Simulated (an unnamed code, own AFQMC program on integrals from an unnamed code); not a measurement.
# SiH2O (triplet): quantum Monte Carlo beside coupled cluster at distance O1–H3 along a hydrogen transfer = 1.105 Å, cc-pVTZ

How near does AFQMC come to the top of the ladder for SiH2O (triplet)?

The runs use the unnamed code, Gaussian basis, and an in-house AFQMC program on its integrals; all values are calculated; cc-pVTZ, frozen cores.

To be run: PBE (unrestricted); r2SCAN (unrestricted); CCSD(T) on UHF; PBE0 (unrestricted); B3LYP (unrestricted); wB97M-V (unrestricted); B2PLYP (unrestricted); CCSDT(Q) on UHF; CCSD(T) on UHF; CCSD(T) on UHF; Phaseless AFQMC, CISD trial on UHF.

## Step 1: What is computed

The geometry derives from fragments relaxed apart (PBE0/def2-TZVP) and kept rigid, so it is no stationary point. A hydrogen atom is moved between rigid fragments.

4 atoms, charge 0, spin multiplicity 3.

Atoms are counted from 1 here; the program's logs count them from 0.

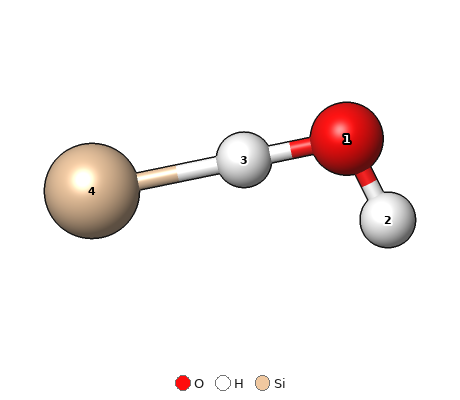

The structure; oxygen red, hydrogen white, silicon light orange; atoms are numbered from 1 in the order of the file.

Geometry (Å):

```xyz
4
H2OSi
O    -0.8989   -0.2316    0.0000
H    -1.1482    0.6949    0.0000
H     0.2061   -0.2316    0.0000
Si    1.8411   -0.2316    0.0000
```

## Step 2: PBE (unrestricted)

Input file in.yaml:

```yaml
crystal:
  periodic: [false, false, false]
  atoms:
    - {symbol: O, position_ang: [-0.898923, -0.231644, 0.000000]}
    - {symbol: H, position_ang: [-1.148232, 0.694932, 0.000000]}
    - {symbol: H, position_ang: [0.206077, -0.231644, 0.000000]}
    - {symbol: Si, position_ang: [1.841077, -0.231644, 0.000000]}
basis:
  gaussian: {orbitals: cc-pVTZ}
magnetization: {spin_polarized: true, initial_magnetization: 2}
hamiltonian: {xc: {name: PBE}}
output: {orbitals: {seedname: orbitals}}
```

The run is started by

```
dft run in.yaml --threads 1 --pin off --events-out ev --progress --plain --max-ram 5632MiB --backend cpu
```

Standard output:

```text
Functional definition: PBE
  name "PBE"
  cite "Perdew, Burke & Ernzerhof, Phys. Rev. Lett. 77, 3865 (1996) doi:10.1103/PhysRevLett.77.3865"
  parent pbe
  parameter kappa = 0.804
  parameter beta = 0.06672455060314922
  exchange = pbe_x(kappa = kappa, mu = beta*pi^2/3)
  correlation = pbe_c(beta = beta)
562 factors; their error is unknown
mean field evaluation 1: about -9940.7267 eV, gradient 4.5e1 eV
mean field evaluation 2: about -9783.4804 eV, gradient 1.4e2 eV
mean field evaluation 4: about -9946.9167 eV, gradient 1.2e1 eV
mean field evaluation 8: about -9947.9020 eV, gradient 1.8e-1 eV
mean field evaluation 16: about -9947.8738 eV, gradient 7.2e-4 eV
mean field evaluation 32: about -9947.8738 eV, gradient 5.9e-5 eV
mean field evaluation 64: about -9947.8137 eV, gradient 3.4e-1 eV
mean field -9947.87376923 eV, -365.5776181082 hartree, gradient 5.2e-6 eV, S^2 2.005202; 8 other end points of the search recorded, 0 dependent functions left out
reference -9947.87379850 eV, -365.5776191837 hartree; 13, 11 occupied and 79, 81 virtual orbitals, 562 factors
Total energy: -9947.87379850 eV, -365.5776191837 hartree
```

Wall time 7.5 s (1 thread of AMD EPYC 7R13 (Zen 3), shared host); peak memory 1.8 GiB.

From the report: ⟨S²⟩ of the determinant 2.005 (pure triplet: 2.00).

## Step 3: r2SCAN (unrestricted)

in.yaml, as its differences from that of step 2:

```diff
@@ -10,3 +10,2 @@
 magnetization: {spin_polarized: true, initial_magnetization: 2}
-hamiltonian: {xc: {name: PBE}}
-output: {orbitals: {seedname: orbitals}}
+hamiltonian: {xc: {name: r2SCAN}}
```

Same command.

Standard output, cut to the lines that bear on the results:

```text
Functional definition: r2SCAN
  name "r2SCAN"
  cite "Furness, Kaplan, Ning, Perdew & Sun, J. Phys. Chem. Lett. 11, 8208 (2020) doi:10.1021/acs.jpclett.0c02405"
  cite "Furness, Kaplan, Ning, Perdew & Sun, J. Phys. Chem. Lett. 11, 9248 (2020) doi:10.1021/acs.jpclett.0c03077"
  parent r2scan
[...]
562 factors; their error is unknown
[...]
mean field -9952.20599386 eV, -365.7368244268 hartree, gradient 4.3e-6 eV, S^2 2.010363; 6 other end points of the search recorded, 0 dependent functions left out
reference -9952.20600408 eV, -365.7368248023 hartree; 13, 11 occupied and 79, 81 virtual orbitals, 562 factors
Total energy: -9952.20600408 eV, -365.7368248023 hartree
```

Wall time 14 s (1 thread of AMD EPYC 7R13 (Zen 3), shared host); peak memory 1.8 GiB.

From the report: ⟨S²⟩ of the determinant 2.010 (pure triplet: 2.00).

## Step 4: CCSD(T) on UHF

in.yaml, as its differences from that of step 3:

```diff
@@ -10,2 +10,2 @@
 magnetization: {spin_polarized: true, initial_magnetization: 2}
-hamiltonian: {xc: {name: r2SCAN}}
+correlation: {method: ccsd_t, electrons: outside_noble_gas, hamiltonian_folder: ham}
```

The run is started by

```
dft run in.yaml --threads 1 --pin off --events-out ev --progress --plain --max-ram 16896MiB --backend cuda --devices 0, --max-vram 18GiB
```

Standard output, cut to the lines that bear on the results:

```text
Functional definition: HF
  name "HF"
  cite "Fock, Z. Phys. 61, 126 (1930) doi:10.1007/BF01340294"
  parent pbe
[...]
550 factors; integrals over basis functions are off by at most 1.2e-3 eV
[...]
mean field -9928.18064115 eV, -364.8539089996 hartree, gradient 1.0e-6 eV, S^2 2.028751; 23 other end points of the search recorded, 0 dependent functions left out
determinant -9928.18064115 eV, -364.8539089996 hartree, with singles and doubles -9938.01904416 eV, -365.2154636418 hartree
determinant -9928.12288822 eV, -364.8517866188 hartree, with singles and doubles -9937.94754560 eV, -365.2128361178 hartree
determinant -9928.02408480 eV, -364.8481556601 hartree, with singles and doubles -9937.86839737 eV, -365.2099274741 hartree
determinant -9927.99397610 eV, -364.8470491856 hartree, with singles and doubles -9937.86298043 eV, -365.2097284055 hartree
[...]
determinant -9928.18064115 eV, -364.8539089996 hartree, with singles and doubles -9937.93567760 eV, -365.2123999769 hartree
determinant -9928.12288822 eV, -364.8517866188 hartree, with singles and doubles -9937.86530433 eV, -365.2098138069 hartree
determinant -9928.02408480 eV, -364.8481556601 hartree, with singles and doubles -9937.79730137 eV, -365.2073147443 hartree
determinant -9927.99397610 eV, -364.8470491856 hartree, with singles and doubles -9937.77700559 eV, -365.2065688884 hartree
6 core orbitals not correlated: weight in the atoms' cores, before any rotation towards them, 1.000 or more for the frozen orbitals, at most 0.000 for the correlated occupied ones
reference -9928.18064115 eV, -364.8539089996 hartree; 7, 5 occupied and 79, 81 virtual orbitals, 550 factors
second order -9.17344310 eV of doubles, -0.00000000 eV of singles
cycle   1  -9.75503714 eV  change   -6.9e-7 eV  update   3.7e-6
perturbative correction -0.36620577 eV, -0.0134578137 hartree
Total energy: -9938.30188406 eV, -365.2258578161 hartree
```

Run time: 25 s. Hardware: 1 × NVIDIA H100 80GB HBM3 with 1 thread of AMD EPYC 7R13 (Zen 3), shared host; peak host memory 1.8 GiB.

From the report: ⟨S²⟩ of the determinant 2.029 (pure triplet: 2.00); correlation -10.1212 eV; T1 0.017; largest double amplitude 0.06.

This run also writes the integrals to the folder ham.

## Step 5: PBE0 (unrestricted)

in.yaml, as its differences from that of step 4:

```diff
@@ -10,2 +10,3 @@
 magnetization: {spin_polarized: true, initial_magnetization: 2}
-correlation: {method: ccsd_t, electrons: outside_noble_gas, hamiltonian_folder: ham}
+hamiltonian: {xc: {name: PBE0}}
+output: {orbitals: {seedname: orbitals}}
```

The run is started by

```
dft run in.yaml --threads 1 --pin off --events-out ev --progress --plain --max-ram 5632MiB --backend cpu
```

Standard output:

```text
Functional definition: PBE0
  name "PBE0"
  cite "Adamo & Barone, J. Chem. Phys. 110, 6158 (1999) doi:10.1063/1.478522"
  cite "Perdew, Burke & Ernzerhof, Phys. Rev. Lett. 77, 3865 (1996) doi:10.1103/PhysRevLett.77.3865"
  parent pbe
  parameter a = 0.25
  parameter kappa = 0.804
  parameter beta = 0.06672455060314922
  exchange = (1 - a)*pbe_x(kappa = kappa, mu = beta*pi^2/3) + a*exact_x
  correlation = pbe_c(beta = beta)
571 factors; their error is unknown
mean field evaluation 1: about -9942.9981 eV, gradient 3.8e1 eV
mean field evaluation 2: about -9860.1777 eV, gradient 1.1e2 eV
mean field evaluation 4: about -9948.3556 eV, gradient 2.6e0 eV
mean field evaluation 8: about -9948.4210 eV, gradient 1.7e-1 eV
mean field evaluation 16: about -9948.4212 eV, gradient 2.1e-5 eV
mean field evaluation 32: about -9948.2464 eV, gradient 3.3e0 eV
mean field -9948.42116003 eV, -365.5977343492 hartree, gradient 5.5e-6 eV, S^2 2.007544; 2 other end points of the search recorded, 0 dependent functions left out
reference -9948.42118233 eV, -365.5977351687 hartree; 13, 11 occupied and 79, 81 virtual orbitals, 571 factors
Total energy: -9948.42118233 eV, -365.5977351687 hartree
```

It took 3.4 s on 1 thread of AMD EPYC 7R13 (Zen 3), shared host; peak memory 1.8 GiB.

From the report: ⟨S²⟩ of the determinant 2.008 (pure triplet: 2.00).

## Step 6: B3LYP (unrestricted)

in.yaml, as its differences from that of step 5:

```diff
@@ -10,3 +10,2 @@
 magnetization: {spin_polarized: true, initial_magnetization: 2}
-hamiltonian: {xc: {name: PBE0}}
-output: {orbitals: {seedname: orbitals}}
+hamiltonian: {xc: {name: B3LYP}}
```

The command is unchanged.

Standard output, cut to the lines that bear on the results:

```text
Functional definition: B3LYP
  name "B3LYP"
  cite "Stephens, Devlin, Chabalowski & Frisch, J. Phys. Chem. 98, 11623 (1994) doi:10.1021/j100096a001"
  cite "Becke, Phys. Rev. A 38, 3098 (1988) doi:10.1103/PhysRevA.38.3098"
  cite "Lee, Yang & Parr, Phys. Rev. B 37, 785 (1988) doi:10.1103/PhysRevB.37.785"
  cite "Vosko, Wilk & Nusair, Can. J. Phys. 58, 1200 (1980) doi:10.1139/p80-159"
[...]
571 factors; their error is unknown
[...]
mean field -9954.61732055 eV, -365.8254390481 hartree, gradient 4.9e-6 eV, S^2 2.005576; 6 other end points of the search recorded, 0 dependent functions left out
reference -9954.61750085 eV, -365.8254456742 hartree; 13, 11 occupied and 79, 81 virtual orbitals, 571 factors
Total energy: -9954.61750085 eV, -365.8254456742 hartree
```

Run time: 7.5 s. Hardware: 1 thread of AMD EPYC 7R13 (Zen 3), shared host; peak memory 1.8 GiB.

From the report: ⟨S²⟩ of the determinant 2.006 (pure triplet: 2.00).

## Step 7: wB97M-V (unrestricted)

in.yaml, as its differences from that of step 6:

```diff
@@ -10,2 +10,3 @@
 magnetization: {spin_polarized: true, initial_magnetization: 2}
-hamiltonian: {xc: {name: B3LYP}}
+hamiltonian: {xc: {name: wB97M-V}}
+output: {orbitals: {seedname: orbitals}}
```

Same command.

Standard output, cut to the lines that bear on the results:

```text
Functional definition: wB97M-V
  name "wB97M-V"
  cite "Mardirossian & Head-Gordon, J. Chem. Phys. 144, 214110 (2016) doi:10.1063/1.4952647"
  cite "Becke, J. Chem. Phys. 107, 8554 (1997) doi:10.1063/1.475007"
  cite "Vydrov & Van Voorhis, J. Chem. Phys. 133, 244103 (2010) doi:10.1063/1.3521275"
  # Of w^i u^j: cxij and so on, Table III.
[...]
  gx(w, u) = 1 - cx + cx01*u + cx10*w
  gss(w, u) = css00 + css04*u^4 + css10*w + css20*w^2 + css43*w^4*u^3
  gos(w, u) = cos00 + cos10*w + (cos20 + cos21*u)*w^2 + (cos60 + cos61*u)*w^6
[...]
      + integral(e_c_pw_mod_opposite_spin*gos(b97_w_opposite, b97_u_opposite)) + vv10(b, c)
571 factors; their error is unknown
121 factors; integrals over basis functions are off by at most 1.2e-4 eV
[...]
mean field -9952.52915914 eV, -365.7487005318 hartree, gradient 7.4e-7 eV, S^2 2.003922; 2 other end points of the search recorded, 0 dependent functions left out
reference -9952.52918956 eV, -365.7487016498 hartree; 13, 11 occupied and 79, 81 virtual orbitals, 571 factors
Total energy: -9952.52918956 eV, -365.7487016498 hartree
```

Wall time 13 s (1 thread of AMD EPYC 7R13 (Zen 3), shared host); peak memory 1.8 GiB.

From the report: ⟨S²⟩ of the determinant 2.004 (pure triplet: 2.00).

## Step 8: B2PLYP (unrestricted)

in.yaml, as its differences from that of step 7:

```diff
@@ -10,3 +10,3 @@
 magnetization: {spin_polarized: true, initial_magnetization: 2}
-hamiltonian: {xc: {name: wB97M-V}}
-output: {orbitals: {seedname: orbitals}}
+hamiltonian: {xc: {name: B2PLYP}}
+correlation: {electrons: outside_noble_gas}
```

Same command.

Standard output, cut to the lines that bear on the results:

```text
Functional definition: B2PLYP
  name "B2PLYP"
  cite "Grimme, J. Chem. Phys. 124, 034108 (2006) doi:10.1063/1.2148954"
  cite "Becke, Phys. Rev. A 38, 3098 (1988) doi:10.1103/PhysRevA.38.3098"
  cite "Lee, Yang & Parr, Phys. Rev. B 37, 785 (1988) doi:10.1103/PhysRevB.37.785"
[...]
550 factors; integrals over basis functions are off by at most 1.2e-3 eV
[...]
mean field -9946.30200812 eV, -365.5198569528 hartree, gradient 9.8e-6 eV, S^2 2.012693; 6 other end points of the search recorded, 0 dependent functions left out
6 core orbitals not correlated: weight in the atoms' cores, before any rotation towards them, 1.000 or more for the frozen orbitals, at most 0.000 for the correlated occupied ones
reference -9946.30212320 eV, -365.5198611819 hartree; 7, 5 occupied and 79, 81 virtual orbitals, 550 factors
second order -11.22002585 eV of doubles, -0.00000000 eV of singles
Total energy: -9949.33153018 eV, -365.6311898350 hartree
```

Wall time 6 s (1 thread of AMD EPYC 7R13 (Zen 3), shared host); peak memory 1.8 GiB.

From the report: ⟨S²⟩ of the determinant 2.013 (pure triplet: 2.00).

(Continued in part 2 of 2.)
